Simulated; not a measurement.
# Phonon dispersion of RbBr

RbBr, cubic, space group Pm3̄m (No. 221); a = 3.968 Å. The phonons were computed with LDA from force constants that density-functional perturbation theory gave on 4 × 4 × 4 wavevectors (a plane-wave cutoff of 420 eV and 8 × 8 × 8 k-points), at the computed lattice constants. The density of states beside it is slightly smoothed.

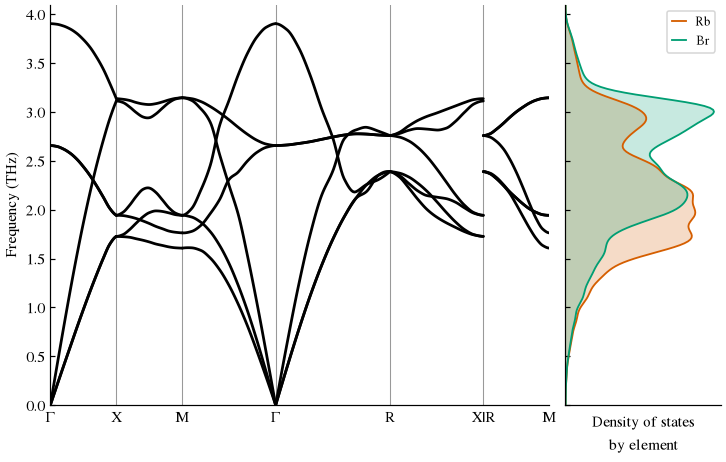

**What is the highest frequency on the path, in THz and in cm⁻¹?** 3.90 THz, which is 130 cm⁻¹.

**What do the slopes of the acoustic branches at Γ tell?** The slopes of the acoustic branches next to Γ give speeds of sound towards X of 1.6 km/s for the two transverse waves and 3.2 km/s for the longitudinal one.

**How many atoms does the primitive cell hold, judging by the number of branches?** Two: there are 6 branches, three for each atom.

**Which of the acoustic branches coincide along a line from Γ?** Along Γ–X, for example, the two lowest branches coincide: they are the transverse acoustic pair, which reaches 1.73 THz at X.

The LO–TO splitting is included. It puts the highest mode at Γ, approached from X, at 3.90 THz; without it all modes there would lie at 2.66 THz or below.

This is not the usual form of RbBr, which has the space group Fm3̄m.

Measured cost: 3 min on 2 threads of Arm Neoverse V2, shared host (DFPT phonons, LDA, RbBr, 2 atoms, k-mesh 8×8×8, cutoff 420 eV, q-mesh 4×4×4).
